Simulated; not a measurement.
**Field-gradient calculation of Co**

- system: Co (2 atoms in the cell)
- method: DFT PBE, scalar-relativistic, plane waves, PAW, spin-polarised

The structure derives from an entry of the Crystallography Open Database. Figures and captions count atoms from 1; the log counts them from 0 in places.

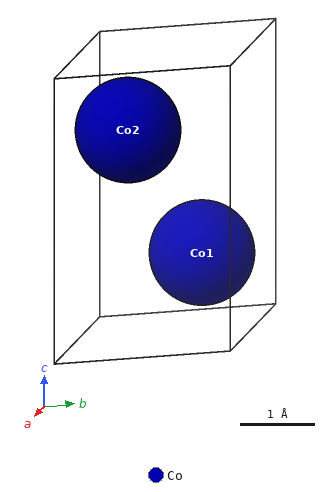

The structure (spheres-only view of the cell of the calculation, seen slightly off an axis; atoms are numbered from 1 in the order of the input).

## The input
```yaml
crystal:
  lattice:
    - [2.4934169095, 0.0, 0.0]
    - [-1.2467084548, 2.1593623859, 0.0]
    - [0.0, 0.0, 4.0351020762]
  atoms:
    - { symbol: Co, position: [0.3333333333, 0.6666666667, 0.25], spin: 1.86 }
    - { symbol: Co, position: [0.6666666667, 0.3333333333, 0.75], spin: 1.86 }
basis:
  ecutwfc: 420
kpoints:
  mp_grid: { grid: [21, 21, 10] }
hamiltonian:
  xc: pbe
scf:
  occupations: { method: gaussian, width: 0.2 }
output:
  forces: true
  stress: true
  eigenvalues: true
  populations: true
  efg: {}
magnetization:
  spin_polarized: true
checkpoint:
  read: start.run
  write: ck
  compress: false
  write_wavefunctions: false
  write_every: 100000
```

Run on 1 thread of Intel Xeon (Granite Rapids), 64 GiB of memory available, shared host.

Run as:
```bash
dft run input.yaml --threads 1 --pin off --max-ram 2560MiB --backend cpu --events-out ev --progress --plain --runs-dir out
```

## Output
```
Engine: dft, x86_64-unknown-linux-gnu
Pseudopotentials: kind: paw
Pseudopotential: Co, paw, valence charge 17, recommended cutoff 420 eV (normal), Co.paw
Functional definition: PBE
  parameter kappa = 0.804
  parameter beta = 0.06672455060314922
  exchange = pbe_x(kappa = kappa, mu = beta*pi^2/3)
  correlation = pbe_c(beta = beta)
Crystal: 2 atoms, lattice volume = 21.726 Å³
Basis set: ecut = 420 eV, 403 PW (Γ), exchange–correlation on 36×36×54 points (8 copies of the dense FFT grid, shifted against one another)
Bands: 23, of which v1, the nominal top of the filled ones, is band 17 counted from 1 (16 counted from 0)
Symmetry: 24 space group operations
Space group: P63/mmc (ITA 194), of the structure as read, at distance tolerance 2.8e-5 Å
Magnetic group: BNS 194.263 (UNI 1493), of the structure as read, at distance tolerance 2.8e-5 Å
k-points: 288 of 4410
Non-local potential: Co, projectors of the file, l = 0: 3, l = 1: 2, l = 2: 3, l = 3: 1
PAW form: soft (Blöchl's): semilocal exchange-correlation on the pseudo side does not see the compensation charge
PAW one-centre angular grid: Co, 590 points (default); XC on 64 Gauss nodes
Initial density: read from a saved state, or passed on in memory by an earlier SCF of this step, an earlier step, the calling program or the single point that the run made first
Stability of the state it starts from, as read at its close in the collinear treatment: not read negative (Ritz values of 1 − χ₀K, real part plus size of imaginary part, from 0.51 to 0.79, by its mixing steps under the symmetry group of the SCF that read it); its run was given moments
Starting moments: Σ|m| = 3.72 μB on 2 of 2 sites; this step starts from the density that it was given
Initial wavefunctions: pseudopotential atomic-orbital guess
Functional: x = pbe(κ = 0.804, μ = 0.2195149727645171), c = pbe(β = 0.06672455060314922)
iter 1 solved again at ethr=3.23e-9 eV; its pass at ethr=3.10e-3 eV (dr2=1.10e-6 eV) is discarded
SCF iter   1: F=—  HF=-10252.321187 eV  |F-HF|=—  |Δ(HF+E_count)|=         —  Δρ=4.28e-7 (↑4.23e-7 ↓4.28e-7)  dr2=9.78e-11  dr2_m=1.25e-13  M=3.222 μB ∫|m|=3.552 μB  β_m=0.30  ethr=3.23e-9  ⟨swp⟩=4.1  Hψ=94321  notcnv=0
preconditioner: auto → none  [metal: Δε(μ)=0.002 eV  Ē_g=9.500 eV  σ=0.200 eV  W_gap=0.01  n_scr=8 (ndim 8)  ℏωp=33.8 eV  f_vac=0.000  D(μ)=1.80/eV (n_scr^D=22)]
SCF iter   2: F=-10252.321187 eV  HF=-10252.321187 eV  |F-HF|=1.51e-10  |Δ(HF+E_count)|=   1.07e-8  Δρ=5.85e-7 (↑5.65e-7 ↓5.85e-7)  dr2=1.59e-10  dr2_m=8.54e-14  M=3.222 μB ∫|m|=3.552 μB  ethr=1.00e-12  ⟨swp⟩=5.0  Hψ=41990  notcnv=0
SCF 1 converged in 2 iterations: F = -10252.321187 eV  dr2 = 1.59e-10
  greatest PAW one-centre occupation: 1.001 electrons in one spin orbital (limit 2), on the Co atom at site 1 (counted from 0), in its partial waves of l = 1
SCF converged after 2 iterations
Magnetization: 3.2220 μB (18.6110 up, 15.3890 down)
Absolute magnetization: 3.5534 μB (∫|ρ↑−ρ↓|, with the PAW one-centre terms)
Spin contamination: 0.0565 ħ² per cell (⟨S²⟩ above its minimum at these occupations)
Per-site moments (μB) at R_I (Å): [(1.6870234482242779, 1.0223750839436088), (1.6870234482242779, 1.0223750839436088)]
Free energy (F): -10252.321187 eV
Harris-Foulkes:  -10252.321187 eV  (|F-HF|=1.51e-10)
Internal energy: -10252.285243 eV  (E = F + TS)
E sigma→0 (E₀):  -10252.303215 eV
Entropy (-TS):   -0.035944 eV (-17.972 meV/atom)
Fermi energy:    18.667715 eV
--- Per-component energies (eV) ---
  E_band       = -488.692649
  E_kinetic    = 907.207089
  E_local      = -5668.330133  (includes V_loc(G=0)·N_el)
  E_nonlocal   = 908.224968
  E_hartree    = 2375.758768
  E_xc         = -318.002733
  E_vxc        = -410.362580  (∫ρ·V_xc dr)
  E_paw        = -3030.261732  (= ΣΔE_a)
  E_vpaw       = -976.950940  (= ΣTr[D̂ρ^β])
  E_aug_tail   = 0.000164  (compensation charges beyond the density's cutoff)
  E_ewald      = -5426.881635
  E_smearing   = -0.035944  (= −TS)
  E_closure    = -0.000000  (closes the sum)
  Σ components = -10252.321187   (vs F -10252.321187, Δ=0.00e0)
--- Forces (eV/Å), atoms counted from 1 ---
  atom   1  Co     0.00000000     0.00000000     0.00000000
  atom   2  Co     0.00000000    -0.00000000     0.00000000
  max |Σ_I F_I| component: 1.62e-17 eV/Å
--- Stress (GPa, compression-positive) ---
        0.007125       0.000000       0.000000
        0.000000       0.007125       0.000000
        0.000000       0.000000       0.007322
  P = ⅓ Tr σ = 0.0072 GPa (0.072 kbar)
--- PAW observables at the nuclei: V_zz in 10²¹ V/m², potentials from the cell's mean, atoms counted from 1 ---
  atom   1  Co V_zz =    -0.323188   η = 0.0000   by run symmetry: allowed
            electrostatic potential = -3392.912473 V   contact ρ = 114695.934855 e/Å³   contact ρ_s (e/Å³): all electrons -3.373523, valence +1.045030
  atom   2  Co V_zz =    -0.323188   η = 0.0000   by run symmetry: allowed
            electrostatic potential = -3392.912473 V   contact ρ = 114695.934855 e/Å³   contact ρ_s (e/Å³): all electrons -3.373523, valence +1.045030
--- Band table (eV; the first three rows and the last of 576) ---
  k-point 0 ↑: bands = ["-77.3989", "-77.3423", "-40.7965", "-40.5154", "-40.5154", "-40.4686", "-40.4678", "-40.4678", "9.6515", "13.4888", "16.0437", "16.0673", "16.0673", "16.3816", "16.3816", "16.7305", "16.7305", "17.8386", "17.8386", "18.4831", "24.9460", "40.4350", "42.8292"]
  k-point 1 ↑: bands = ["-77.3976", "-77.3437", "-40.7886", "-40.5142", "-40.5142", "-40.4767", "-40.4689", "-40.4689", "9.7526", "13.4676", "16.0172", "16.0384", "16.0384", "16.3536", "16.3536", "16.7955", "16.7955", "17.8336", "17.8336", "18.0755", "25.5521", "40.4012", "42.9187"]
  k-point 2 ↑: bands = ["-77.3936", "-77.3477", "-40.7656", "-40.5108", "-40.5108", "-40.5003", "-40.4723", "-40.4723", "10.0515", "13.3736", "15.9438", "15.9848", "15.9848", "16.2786", "16.2786", "16.9536", "16.9536", "17.2088", "17.8120", "17.8120", "27.0407", "40.1190", "41.2198"]
  k-point 287 ↓: bands = ["-75.2657", "-75.2657", "-38.7227", "-38.7227", "-38.6501", "-38.6501", "-38.5055", "-38.5055", "16.0549", "16.0549", "16.1308", "16.1308", "16.9048", "16.9048", "18.4966", "18.4966", "19.7709", "19.7709", "24.9436", "24.9436", "26.6387", "26.6387", "28.8002"]
--- Löwdin populations: 2 sites ---
  site symbol       q [e]    m [muB]
     0     Co     16.7806     1.6763
     1     Co     16.7806     1.6763
  spilling = 0.012905 (of n_electrons = 34.000000)
```

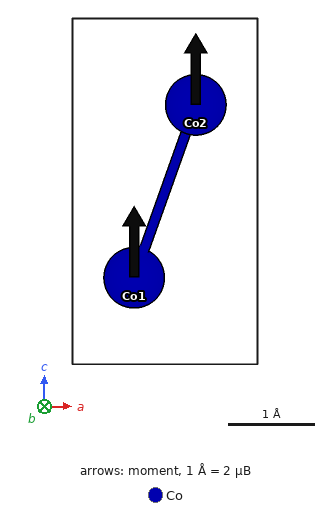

Magnetic moments of the sites as black arrows (ball-and-stick view of the cell of the calculation, along the b axis; atoms are numbered from 1 in the order of the input); small moments hardly show. The run is collinear, so the axis drawn is arbitrary. Site moments: Co1, Co2 (1.69 μB). They are counted near the atoms and needn't add up to the moment of the cell.

## Key numbers

- outcome: converged
- space group (tolerance 0.01 Å): P6₃/mmc (194)
- electrons treated: 34
- free energy: −10252.3212 eV
- Fermi energy: 18.668 eV
- gap on the k-point mesh: none (metallic)
- net moment of the cell: 3.22 μB
- integrated absolute moment: 3.55 μB
- pressure: 0.01 GPa
- field gradient V_zz (10²¹ V/m²): Co −0.32, Co −0.32
- largest force (length of the vector): under 0.001 eV/Å
- wall time: 8.6 s
- peak memory: 0.54 GiB

## Remarks

Results for this metal are sensitive to the k-point mesh.
